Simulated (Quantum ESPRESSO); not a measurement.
# KF: electron bands

Carobbiite (KF) (space group Fm3̄m, No. 225), with a = 5.344 Å. The bands below were computed with PBE in Quantum ESPRESSO (a plane-wave cutoff of 980 eV). Dots are the computed points. Zero is the top of the valence band.

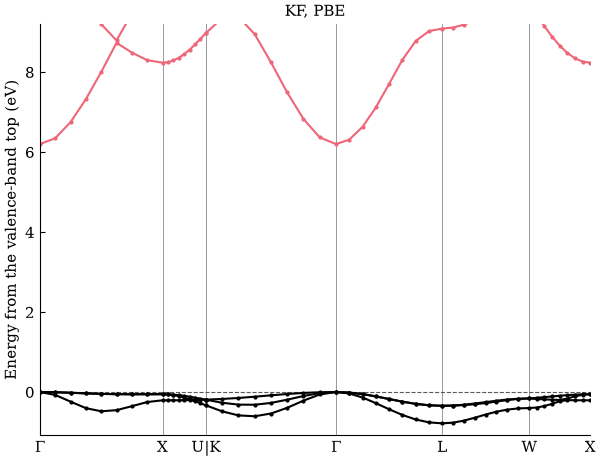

Both band edges lie at Γ on this path. The smallest gap on the path, 6.20 eV, is a vertical one to within 0.01 eV. The uppermost set of filled bands, three in number, spans 0.8 eV on these lines. Gaps from PBE tend to fall short of measured ones, often by a third or more.

| point | highest filled (eV) | lowest empty (eV) | difference (eV) |
| --- | --- | --- | --- |
| Γ | 0.00 | 6.20 | 6.20 |
| X | −0.06 | 8.23 | 8.29 |
| U | −0.19 | 8.98 | 9.17 |
| K | −0.19 | 8.98 | 9.17 |
| L | −0.34 | 9.09 | 9.43 |
| W | −0.16 | 9.75 | 9.91 |

Some of these levels lie outside the frame of the plot.

Wall times in the study that this comes from, which may hold more runs than are used here (Quantum ESPRESSO's pw.x, PBE, KF, 2 atoms, cutoff 72 Ry), all on 8 MPI ranks of Arm Neoverse V1, shared host:

| run | k-mesh | wall time |
| --- | --- | --- |
| SCF | 6×6×6 | 2.5 s |
| bands at fixed density | – | 2.6 s |

Each time is that of one step. Some steps read the files of earlier runs, which need not all be listed here.

[This study's Quantum ESPRESSO runs used version 7.5.]
